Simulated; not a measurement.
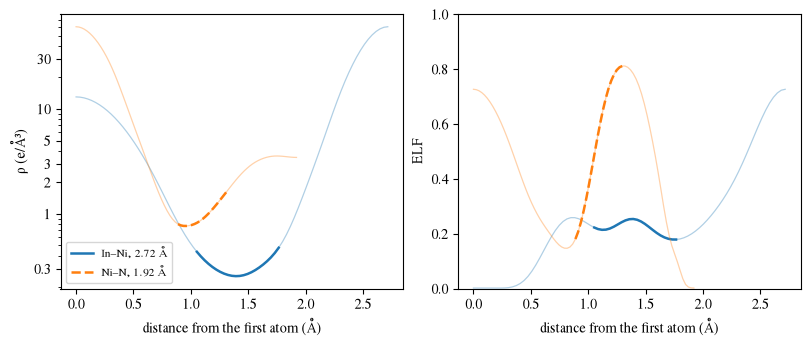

Figure 1: InNi$_{3}$N. Valence pseudo-density and ELF along straight lines between neighbouring atoms. Thin, pale parts lie inside the atomic spheres.

Space group Pm-3m; a structure from a database of computed crystals, not necessarily the ambient phase; computed pressure about −10 GPa in this cell; the program warned that a starting moment wasn't kept; spin-polarised, but the moments vanished.

Computed with an electronic-structure code, Kohn-Sham DFT of a periodic cell, LDA, built-in PAW.

The density is the valence pseudo-density of a PAW calculation; it isn't the true density close to the nuclei.

```
CELL_PARAMETERS angstrom
3.83986 0.00000 0.00000
0.00000 3.83986 0.00000
0.00000 0.00000 3.83986
ATOMIC_POSITIONS crystal
In 0.00000 0.00000 0.00000
Ni 0.00000 0.50000 0.50000
Ni 0.50000 0.00000 0.50000
Ni 0.50000 0.50000 0.00000
N 0.50000 0.50000 0.50000
```

Compare the contacts.

In–Ni (2.72 Å): the density is about 0.26 e/Å³ at the midpoint; the ELF is about 0.25 at the midpoint: no localised pair shows between them.
Ni–N (1.92 Å): ρ at the midpoint is about 0.77 e/Å³; the ELF peaks at about 0.80 in the valence shell of N, 0.6 Å from its nucleus, and is about 0.30 at the midpoint.

Timing: the LDA single point behind this (5 atoms in its input) took 5.3 s on 2 threads of Arm Neoverse V2, with a peak memory of 0.42 GiB. Launch command: `dft run input.yaml --threads 2 --pin off --max-ram 5632MiB --backend cpu --events-out ev --progress --plain --runs-dir out`. The host was shared, so the time is rough. The program was a development build.
